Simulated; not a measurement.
# TiAl (Pm-3m): following an unstable mode

Wanted: the energy along a soft mode of TiAl (Pm-3m) and the structure at the end.

Main program and level: unnamed code; DFT PBEsol, scalar-relativistic, plane waves, PAW; PAW set soft_1.

The database entry behind the starting cell lists a temperature of 1381 K, so it need not match the best structure at ambient conditions.

### Step 1. Set-up

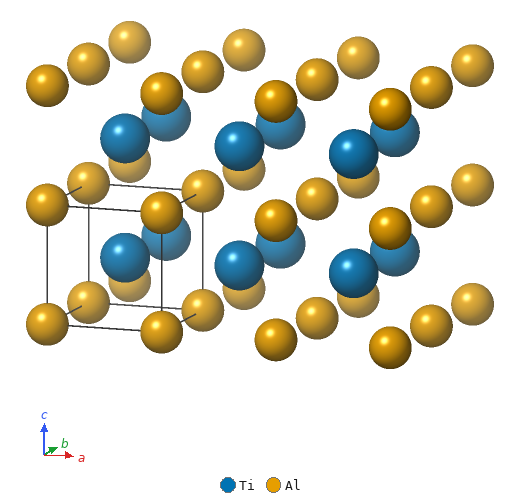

Start, viewed slightly off an axis; titanium blue, aluminium orange. 3×2×2 cells are drawn. Some periodic images of atoms are drawn too.

### Step 2. The dispersion

The cell comes from relaxations at this level that are not shown. Stability and thermal properties need the whole zone. Linear response on a 4×4×4 q mesh gives force constants as far as a supercell of that size would.

The input, input.yaml:

```yaml
crystal:
  lattice:
    - [3.1556724881, 0.0, 0.0]
    - [0.0, 3.1556724881, 0.0]
    - [0.0, 0.0, 3.1556724881]
  atoms:
    - { symbol: Ti, position: [0.5, 0.5, 0.5] }
    - { symbol: Al, position: [0.0, 0.0, 0.0] }
kpoints:
  mp_grid: { grid: [16, 16, 16] }
hamiltonian:
  xc: pbesol
  pseudopotentials: { kind: paw, paw: { folder: soft_1 }, xc_functional: pbe }
scf:
  occupations: { method: methfessel_paxton, width: 0.2 }
output:
  eigenvalues: true
phonons:
  method: dfpt
  qmesh: [4, 4, 4]
  temperatures: { t_max: 1000, t_step: 50 }
  qpath:
    path:
      - [[0.0, 0.0, 0.0], [0.0, 0.5, 0.0], [0.5, 0.5, 0.0], [0.0, 0.0, 0.0], [0.5, 0.5, 0.5], [0.0, 0.5, 0.0]]
      - [[0.5, 0.5, 0.5], [0.5, 0.5, 0.0]]
    npoints: 10
```

Command:

```bash
dft run input.yaml --threads 4 --pin off --max-ram 10240MiB --backend cpu --events-out ev --progress --plain --runs-dir out
```

Numbers of over 12 decimals in the logs are rounded to 6 here.

Log:

```text
Engine: dft, aarch64-unknown-linux-gnu
Pseudopotentials: kind: paw
Pseudopotential: Ti, paw, valence charge 12, recommended cutoff 420 eV (normal), soft_1/Ti.paw
Pseudopotential: Al, paw, valence charge 3, recommended cutoff 420 eV (normal), soft_1/Al.paw
Functional definition: PBEsol
  exchange = pbesol_x
  correlation = pbesol_c
Crystal: 2 atoms, lattice volume = 31.425 Å³
Basis set: ecut = 420 eV, 619 PW (Γ), exchange–correlation on 48×48×48 points (8 copies of the dense FFT grid, shifted against one another)
Bands: 12, of which v1, the nominal top of the filled ones, is band 8 counted from 1 (7 counted from 0)
Symmetry: 48 space group operations
k-points: 165 of 4096
Non-local potential: Ti, projectors of the file, l = 0: 3, l = 1: 2, l = 2: 3, l = 3: 1
Non-local potential: Al, projectors of the file, l = 0: 2, l = 1: 2, l = 2: 1
PAW form: soft (Blöchl's): semilocal exchange-correlation on the pseudo side does not see the compensation charge
PAW frozen core: Ti, regenerated for the run's functional, and the local potential with it (the file was generated under x = pbe(κ = 0.804, μ = 0.219515), c = pbe(β = 0.066725))
PAW frozen core: Al, regenerated for the run's functional, and the local potential with it (the file was generated under x = pbe(κ = 0.804, μ = 0.219515), c = pbe(β = 0.066725))
PAW one-centre angular grid: Ti, 590 points (default); XC on 64 Gauss nodes
PAW one-centre angular grid: Al, 110 points (default); XC on 64 Gauss nodes
Initial density: superposition of atomic densities (chi_scale 0.1, normalization cell, long waves kept (reshape's long-wave potential 0.00 eV rms))
Initial wavefunctions: pseudopotential atomic-orbital guess
Functional: x = pbesol(κ = 0.804, μ = 0.123457), c = pbesol(β = 0.046)
SCF iter   1: F=—  HF=-2999.217555 eV  |F-HF|=—  |Δ(HF+E_count)|=         —  Δρ=4.50e-2  dr2=5.97e-1  ethr=3.10e-3  ⟨swp⟩=4.9  Hψ=9969  notcnv=0
preconditioner: auto → none  [metal: Δε(μ)=0.027 eV  Ē_g=5.681 eV  σ=0.200 eV  W_gap=0.12  n_scr=6 (ndim 8)  ℏωp=17.5 eV  f_vac=0.000  D(μ)=2.24/eV (n_scr^D=26)  sad-step TF]
SCF iter   2: F=—  HF=-2999.073208 eV  |F-HF|=—  |Δ(HF+E_count)|=   1.44e-1  S|Δr|=    0.00e0  Δρ=2.57e-2  dr2=2.04e-1  ethr=3.10e-3  ⟨swp⟩=2.0  Hψ=3898  notcnv=0  defer=13
SCF iter   3: F=—  HF=-2998.988733 eV  |F-HF|=—  |Δ(HF+E_count)|=   8.45e-2  S|Δr|=    0.00e0  Δρ=1.31e-3  dr2=4.54e-4  ethr=1.36e-3  ⟨swp⟩=2.7  Hψ=3523  notcnv=0  defer=14
SCF iter   4: F=—  HF=-2998.988650 eV  |F-HF|=—  |Δ(HF+E_count)|=   8.33e-5  S|Δr|=    0.00e0  Δρ=1.20e-4  dr2=1.67e-6  ethr=3.03e-6  ⟨swp⟩=2.3  Hψ=2699  notcnv=0  defer=14
SCF iter   5: F=—  HF=-2998.988655 eV  |F-HF|=—  |Δ(HF+E_count)|=   5.21e-6  S|Δr|=    0.00e0  Δρ=3.89e-5  dr2=3.06e-7  ethr=1.11e-8  ⟨swp⟩=2.0  Hψ=3239  notcnv=0  defer=15
SCF iter   6: F=—  HF=-2998.988655 eV  |F-HF|=—  |Δ(HF+E_count)|=   6.57e-8  S|Δr|=    0.00e0  Δρ=4.23e-6  dr2=4.76e-9  ethr=2.04e-9  ⟨swp⟩=2.0  Hψ=3053  notcnv=0  defer=15
SCF iter   7: F=-2998.988655 eV  HF=-2998.988655 eV  |F-HF|=2.27e-12  |Δ(HF+E_count)|=   1.61e-9  S|Δr|=    0.00e0  Δρ=2.02e-7  dr2=6.73e-12  ethr=1.00e-12  ⟨swp⟩=3.7  Hψ=8872  notcnv=0
the search or the solves at the SCF's close seem to have found levels that the self-consistency loop had missed (the run counts 3). By its estimate they hold under 1e-12 electrons; where the run keeps them, the occupations were computed again with them
SCF 1 converged in 7 iterations: F = -2998.988655 eV  dr2 = 6.73e-12
  greatest PAW one-centre occupation: 0.998 electrons in one spin orbital (limit 2), on the Ti atom at site 0 (counted from 0), in its partial waves of l = 0
phonons: the bands overlap, so this run is a metal and interpolates without the dipole-dipole term. If the crystal is really an insulator or semiconductor, its LO-TO splitting is missing
NSCF: frozen V_eff on 165 k-points
NSCF: frozen V_eff on 405 k-points
DFPT response loops at q = (0, 0, 0) (fractional): preconditioner auto → Kerker (q_TF=auto, 2.412 Å⁻¹) (partly filled bands, converged f_vac=0.000); β = 1.00, the filter's whole step (`scf.mixing.beta` (0.50) is not read by the response loops under this deck's `scf.mixing.preconditioner`; to damp them name `kerker` or `kerker_dos`, under which they read `scf.mixing.beta`, and type it under 1.00, their step now; both keys bind the ground state too); Broyden in place of MSR1
NSCF: frozen V_eff on 2592 k-points
DFPT response loops at q = (0, 0, 0.25) (fractional): mixed as the last ones told, above
NSCF: frozen V_eff on 1458 k-points
DFPT response loops at q = (0, 0, -0.5) (fractional): mixed as the last ones told, above
NSCF: frozen V_eff on 4608 k-points
DFPT response loops at q = (0, 0.25, 0.25) (fractional): mixed as the last ones told, above
NSCF: frozen V_eff on 2592 k-points
DFPT response loops at q = (0, 0.25, -0.5) (fractional): mixed as the last ones told, above
NSCF: frozen V_eff on 1458 k-points
DFPT response loops at q = (0, -0.5, -0.5) (fractional): mixed as the last ones told, above
NSCF: frozen V_eff on 4352 k-points
DFPT response loops at q = (0.25, 0.25, 0.25) (fractional): mixed as the last ones told, above
NSCF: frozen V_eff on 4608 k-points
DFPT response loops at q = (0.25, 0.25, -0.5) (fractional): mixed as the last ones told, above
NSCF: frozen V_eff on 2592 k-points
DFPT response loops at q = (0.25, -0.5, -0.5) (fractional): mixed as the last ones told, above
NSCF: frozen V_eff on 810 k-points
DFPT response loops at q = (-0.5, -0.5, -0.5) (fractional): mixed as the last ones told, above
SCF converged after 7 iterations
Stability not checked: this state was not tested for a lower state beside it, because cold or Methfessel-Paxton smearing, or corrected tetrahedra, fill the levels in a way that the test cannot read (fill_not_monotonic; see scf.lower_state_search)
Free energy (F): -2998.988655 eV
Harris-Foulkes:  -2998.988655 eV  (|F-HF|=2.27e-12)
Internal energy: -2998.985703 eV  (E = F + TS)
E sigma→0 (E₀):  -2998.987917 eV
Entropy (-TS):   -0.002952 eV (-1.476 meV/atom)
Fermi energy:    11.595981 eV
--- Per-component energies (eV) ---
  E_band       = -158.929500
  E_kinetic    = 305.034806
  E_local      = -1070.186515  (includes V_loc(G=0)·N_el)
  E_nonlocal   = 73.155416
  E_hartree    = 442.783773
  E_xc         = -153.318405
  E_vxc        = -175.183193  (∫ρ·V_xc dr)
  E_paw        = -1474.442480  (= ΣΔE_a)
  E_vpaw       = -177.317405  (= ΣTr[D̂ρ^β])
  E_aug_tail   = -0.000082  (compensation charges beyond the density's cutoff)
  E_ewald      = -1122.170738
  E_core_change = 0.158524  (= ΣΔE_core)
  E_smearing   = -0.002952  (= −TS)
  E_closure    = -0.000000  (closes the sum)
  Σ components = -2998.988655   (vs F -2998.988655, Δ=0.00e0)
--- Band table (eV; the first three rows and the last of 165) ---
  k-point 0: bands = [... 4 lower, 2.2419, 10.1040, 10.1040, 13.4387, 13.4387, 13.4387, 16.1127, 16.1127]
  k-point 1: bands = [... 4 lower, 2.3056, 10.0745, 10.1331, 13.3238, 13.3238, 13.4466, 15.8390, 16.2731]
  k-point 2: bands = [... 4 lower, 2.4950, 9.9575, 10.2176, 13.0460, 13.0460, 13.4692, 15.2606, 16.6887]
  k-point 164: bands = [... 4 lower, 8.4299, 8.4299, 8.4299, 12.3742, 14.5067, 14.5067, 14.5558, 14.5558]
--- Phonons (Γ-DFPT): 2 representative perturbations + reference (Σ response iterations 6) ---
  ASR residual: 1.050e-4 → 0.000e0 eV/Å²; symmetrization residual: 2.352e-6 eV/Å²
  ASR residual per site (eV/Å²): 1.05e-4 1.12e-5
  Γ frequencies (cm⁻¹): 0.00 0.00 0.00 322.98 322.98 322.98
--- Phonons (arbitrary-q DFPT): 10 irreducible q on the 4×4×4 mesh ---
  q = [0.0000, 0.0000, 0.0000] (star 1, of the zone-centre solve; hermiticity 7.11e-7, symmetrization 7.56e-13): -0.00 -0.00 -0.00 322.98 322.98 322.98
  q = [0.0000, 0.0000, 0.2500] (star 6, 4 solved perturbations in 4032 linear systems a pass and spin channel, the states on 1296 of 4096 k-point pairs; hermiticity 6.11e-7, symmetrization 2.01e-13): 112.03 112.03 127.43 304.98 305.64 305.64
  q = [0.0000, 0.0000, -0.5000] (star 3, 4 solved perturbations in 2268 linear systems a pass and spin channel, the states on 729 of 4096 k-point pairs; hermiticity 5.34e-14, symmetrization 6.28e-13): 206.28 206.28 212.30 259.58 264.68 264.68
  q = [0.0000, 0.2500, 0.2500] (star 12, 4 solved perturbations in 7056 linear systems a pass and spin channel, the states on 2304 of 4096 k-point pairs; hermiticity 4.94e-7, symmetrization 1.51e-14): -73.34 150.56 214.74 268.14 298.25 341.02
  q = [0.0000, 0.2500, -0.5000] (star 12, 6 solved perturbations on 1296 of 4096 k-point pairs; hermiticity 2.04e-7, symmetrization 1.40e-14): 70.71 107.26 210.92 272.58 322.45 325.21
  q = [0.0000, -0.5000, -0.5000] (star 3, 4 solved perturbations in 2268 linear systems a pass and spin channel, the states on 729 of 4096 k-point pairs; hermiticity 5.00e-7, symmetrization 5.41e-14): -123.39 -123.39 215.98 284.50 343.14 343.14
  q = [0.2500, 0.2500, 0.2500] (star 8, 2 solved perturbations on 2176 of 4096 k-point pairs; hermiticity 4.31e-7, symmetrization 2.68e-13): 105.75 105.75 186.93 299.91 315.96 315.96
  q = [0.2500, 0.2500, -0.5000] (star 12, 4 solved perturbations in 7056 linear systems a pass and spin channel, the states on 2304 of 4096 k-point pairs; hermiticity 4.29e-7, symmetrization 7.09e-13): 111.35 112.49 212.23 263.81 320.87 330.18
  q = [0.2500, -0.5000, -0.5000] (star 6, 4 solved perturbations in 4032 linear systems a pass and spin channel, the states on 1296 of 4096 k-point pairs; hermiticity 3.21e-7, symmetrization 2.08e-13): 64.90 64.90 222.99 261.67 314.88 314.88
  q = [-0.5000, -0.5000, -0.5000] (star 1, 2 solved perturbations on 405 of 4096 k-point pairs; hermiticity 1.60e-13, symmetrization 2.28e-12): 193.82 193.82 193.82 239.47 239.47 239.47
  sum rule: each row above includes the acoustic sum rule's correction from the zone centre's row sums; it moved no ω² by more than (0.77 cm⁻¹)²
  mesh force constants: q→R imaginary residual 4.23e-18; ASR residual 1.050e-4 → 0.000e0 eV/Å²; symmetrization residual 8.882e-15 eV/Å²
  interpolated dispersion: 62 rows × 6 modes
  density of states and harmonic sums: on the 20×20×20 q-mesh, interpolated from the force constants of a 4×4×4 supercell (no non-analytic term)
  largest difference from the sums on the solved wave vectors: F 9.83e-3 eV, S 1.91e-5 and C_V 9.21e-6 eV/K
  zero-point energy: 0.079658 eV/cell   skipped modes (ω ≤ 0): 132, of them read as no rigid motion or as one in doubt: 129 (4.348e-1 modes/cell left out, lowest -123.39 cm⁻¹)   left out of the sums: 7.25e-2 of the cell's modes: C_V's classical limit lies that fraction below 3 k_B per atom; for a crystal, a wire or a layer, F and S can be off by more, and a phonons.interpolated_qmesh denser along its periods is the remedy for the sampling
```

Wall time 5.4 min (4 threads of Arm Neoverse V1, shared host); peak memory 2.3 GiB; 21 min of CPU time.

Reading the cycles: dr2 is the Hartree energy of the density residual (eV), the measure of convergence; HF is the Harris–Foulkes estimate of the energy, which meets the free energy F at convergence.

This step gave:

```yaml
volume_per_atom: 15.71 Å³
gap_on_the_k_mesh: 0 eV
sum_rule_residual_before_enforcement: 1.05e-4 eV/Å²
lowest_frequency_on_the_path: -123.4 cm⁻¹
point_group: m-3m
highest_frequency_on_the_path_or_at_a_solved_wavevector: 345.7 cm⁻¹
highest_optical_mode_at_the_zone_centre_no_lo_to_term: 323.0 cm⁻¹
lowest_optical_zone_centre_mode: 323.0 cm⁻¹
lowest_mode_on_the_q_mesh_acoustic_modes_at_gamma_apart: -123.4 cm⁻¹
```

Frequencies (cm⁻¹) solved at each irreducible wavevector; negative means imaginary. Frequencies by wavevector, by row:

```tsv
q in reciprocal lattice units	star	mode 1	mode 2	mode 3	mode 4	mode 5	mode 6
0 0 0	1	0	0	0	323	323	323
0 0 0.25	6	112	112	127.4	305	305.6	305.6
0 0 -0.5	3	206.3	206.3	212.3	259.6	264.7	264.7
0 0.25 0.25	12	-73.3	150.6	214.7	268.1	298.2	341
0 0.25 -0.5	12	70.7	107.3	210.9	272.6	322.4	325.2
0 -0.5 -0.5	3	-123.4	-123.4	216	284.5	343.1	343.1
0.25 0.25 0.25	8	105.8	105.8	186.9	299.9	316	316
0.25 0.25 -0.5	12	111.3	112.5	212.2	263.8	320.9	330.2
0.25 -0.5 -0.5	6	64.9	64.9	223	261.7	314.9	314.9
-0.5 -0.5 -0.5	1	193.8	193.8	193.8	239.5	239.5	239.5
```

Interpolated from a 4×4×4 q mesh. The phonon branches at the labelled points (cm⁻¹):

```tsv
point	branch 1	branch 2	branch 3	branch 4	branch 5	branch 6
Γ	0	0	0	323	323	323
X	206	206	212	260	265	265
M	-123	-123	216	284	343	343
Γ	0	0	0	323	323	323
R	194	194	194	240	240	240
X	206	206	212	260	265	265
jump to R	194	194	194	240	240	240
M	-123	-123	216	284	343	343
```

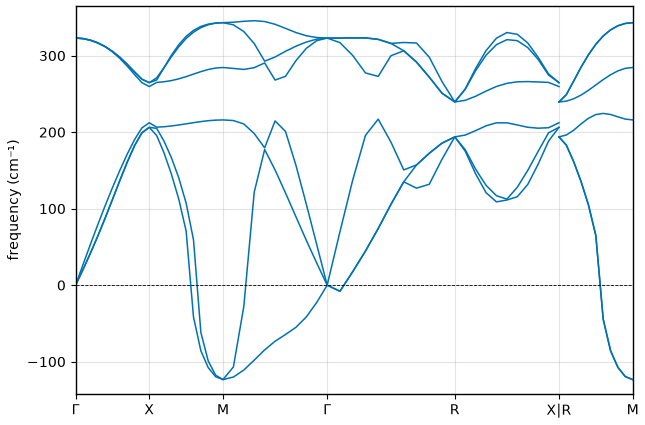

Phonon branches along the path.

Symmetry leaves 10 wavevectors to solve. The lowest mode among them, the acoustic zeros apart, lies at q = (0, -0.5, -0.5) and is imaginary, 123.4i cm⁻¹, so the energy falls along it.

### Step 3. The mode frozen in, largest atomic shift 0 Å

The mode followed lies at q = (0, -0.5, -0.5) with frequency 123.4i cm⁻¹ and is 2-fold degenerate, the softest among the wavevectors solved. At small amplitude the distorted cell has space group no. 65 by a symmetry search on the positions. The undistorted cell that holds it gives the zero of energy on the same k mesh.

System of this step: TiAl. It takes space group Pm-3m (No. 221, cubic). Conventional cell: a = 3.156 Å, b = 3.156 Å, c = 3.156 Å, α = 90.00°, β = 90.00°, γ = 90.00°. Nearest to Ti lie 8 Al at 2.73 Å. Nearest to Al lie 8 Ti at 2.73 Å. Farther neighbours are not listed.

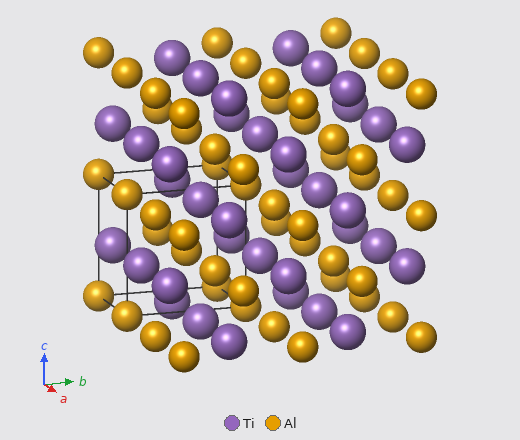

The cell of this step (titanium purple, aluminium orange). 3×2×2 cells are drawn. Some periodic images of atoms are drawn too.

input.yaml, the sections that differ from step 2:

```yaml
crystal:
  lattice:
    - [-3.1556724881, 0.0, 0.0]
    - [0.0, -3.1556724881, -3.1556724881]
    - [0.0, -3.1556724881, 3.1556724881]
  atoms:
    - { symbol: Ti, position: [0.5, 0.0, 0.5] }
    - { symbol: Ti, position: [0.5, 0.5, 0.0] }
    - { symbol: Al, position: [0.0, 1.0, 0.0] }
    - { symbol: Al, position: [0.0, 0.5, 0.5] }
kpoints:
  mp_grid: { grid: [14, 10, 10] }
output:
  forces: true
  stress: true
  eigenvalues: true
# hamiltonian, scf: as in step 2
# phonons: removed
```

Log:

```text
[...]
Crystal: 4 atoms, lattice volume = 62.850 Å³
Basis set: ecut = 420 eV, 1243 PW (Γ), exchange–correlation on 48×60×60 points (8 copies of the dense FFT grid, shifted against one another)
Bands: 19, of which v1, the nominal top of the filled ones, is band 15 counted from 1 (14 counted from 0)
Symmetry: 32 space group operations
[...]
k-points: 168 of 1400
[...]
--- Band table (eV; the first three rows and the last of 168) ---
  k-point 0: bands = [... 11 lower, 9.5007, 10.0906, 10.1041, 10.1056, 12.3000, 12.3000, 13.4399, 13.4399]
  k-point 1: bands = [... 11 lower, 9.5147, 10.0891, 10.1221, 10.5278, 12.2956, 12.3260, 13.2871, 13.3327]
  k-point 2: bands = [... 11 lower, 9.5554, 10.0420, 10.1581, 11.0431, 12.2892, 12.4020, 12.8709, 13.0897]
  k-point 167: bands = [... 11 lower, 9.4998, 9.5020, 9.5020, 10.0932, 10.0932, 12.2997, 12.2997, 12.3011]
[key lines of the parts left out:]
SCF converged after 7 iterations
Free energy (F): -5997.978811 eV
Fermi energy:    11.599444 eV
P = ⅓ Tr σ = -0.0194 GPa (-0.194 kbar)
```

Run time: 2.9 s. Hardware: 4 threads; peak memory 0.45 GiB.

Numbers from this step:

- pressure: -0.01942 GPa
- energy from the undistorted cell: 0 meV/atom

The run ends at a pressure of -0.02 GPa.

### Step 4. The mode frozen in, largest atomic shift 0.14 Å

The atoms are moved along the unstable eigenvector, the largest shift by 0.14 Å, with the cell fixed.

input.yaml, the sections that differ from step 3:

```yaml
crystal:
  lattice:
    - [-3.1556724881, 0.0, 0.0]
    - [0.0, -3.1556724881, -3.1556724881]
    - [0.0, -3.1556724881, 3.1556724881]
  atoms:
    - { symbol: Ti, position: [0.5, 0.0221026086, 0.5221026086] }
    - { symbol: Ti, position: [0.5, 0.4778973914, -0.0221026086] }
    - { symbol: Al, position: [0.0, 0.9778177234, 0.0221822766] }
    - { symbol: Al, position: [0.0, 0.5221822766, 0.4778177234] }
# kpoints, hamiltonian, scf, output: as in step 3
```

Log:

```text
[...]
Crystal: 4 atoms, lattice volume = 62.850 Å³
Basis set: ecut = 420 eV, 1243 PW (Γ), exchange–correlation on 48×60×60 points (8 copies of the dense FFT grid, shifted against one another)
Bands: 19, of which v1, the nominal top of the filled ones, is band 15 counted from 1 (14 counted from 0)
Symmetry: 8 space group operations
[...]
k-points: 248 of 1400
[...]
--- Band table (eV; the first three rows and the last of 248) ---
  k-point 0: bands = [... 11 lower, 9.4839, 10.1009, 10.1150, 10.2884, 12.2419, 12.3547, 13.4002, 13.4893]
  k-point 1: bands = [... 11 lower, 9.4261, 10.1249, 10.2116, 10.5655, 12.2494, 12.3641, 13.3228, 13.4067]
  k-point 2: bands = [... 11 lower, 9.4507, 10.1242, 10.2334, 11.0381, 12.2591, 12.4078, 12.9654, 13.1011]
  k-point 247: bands = [... 11 lower, 9.3849, 9.4944, 9.5418, 10.1650, 10.3587, 12.2006, 12.3297, 12.4337]
[key lines of the parts left out:]
SCF converged after 8 iterations
Free energy (F): -5998.022535 eV
Fermi energy:    11.498477 eV
P = ⅓ Tr σ = 0.3413 GPa (3.413 kbar)
```

Run time: 5.1 s. Hardware: 4 threads; peak memory 0.52 GiB; 19 s of CPU time.

Numbers from this step:

* pressure: 0.3413 GPa
* energy from the undistorted cell: -10.60 meV/atom

The energy, extrapolated to zero smearing, is -10.60 meV/atom against the undistorted cell.

The run ends at a pressure of 0.34 GPa, with forces up to 0.11 eV/Å.

### Step 5. Energy along the mode, all amplitudes (two of the runs are shown above)

An imaginary frequency means negative curvature, so the energy should fall and then rise again as anharmonic terms take over.

This step gave:

- depth at the lowest point sampled: 10.60 meV/atom
- largest atomic shift at that point: 0.14 Å

The energy from the parent by largest atomic shift:

```tsv
largest atomic shift (Å)	energy from the parent (meV/atom)
0.000	0
0.040	-1.51
0.080	-5.14
0.140	-10.6
0.220	-6.97
0.320	38.3
```

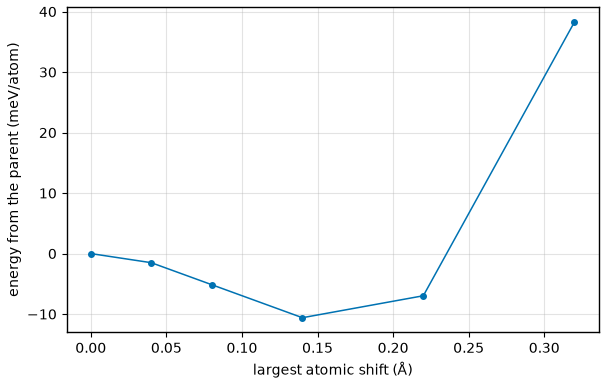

Energy from the parent, plotted against largest atomic shift.

Displacement at unit largest shift by atom:

```tsv
atom	x (Å)	y (Å)	z (Å)	size
Ti1	0.00	-1.00	0.00	1.00
Ti2	0.00	1.00	0.00	1.00
Al3	0.00	0.00	1.00	1.00
Al4	0.00	0.00	-1.00	1.00
```

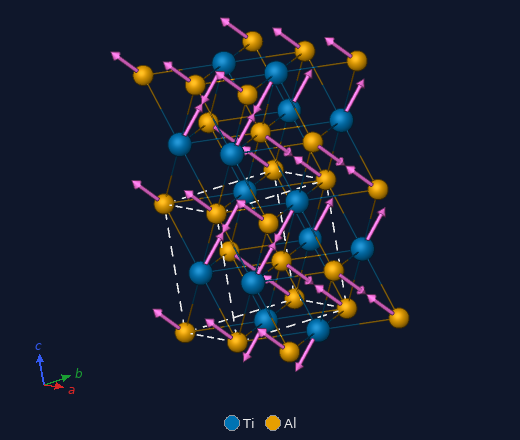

Displacement at unit largest shift as arrows, the longest 1 Å. 2×1×2 cells are drawn. Some periodic images of atoms are drawn too.

The lowest of the steps tried is at 0.14 Å, 10.6 meV/atom below the parent; the bottom of the well need not coincide with a step.

(Continued in part 2 of 3.)

[Logs are printed without paths, hosts, clocks, repeated set-up lines and the standing remarks that a program may print on its own settings, such as how far it seeks lower states.]

[Hosts, paths, dates, database ids (printed as entryN), source tags and the programs' standing remarks are cut or masked in the printed files.]
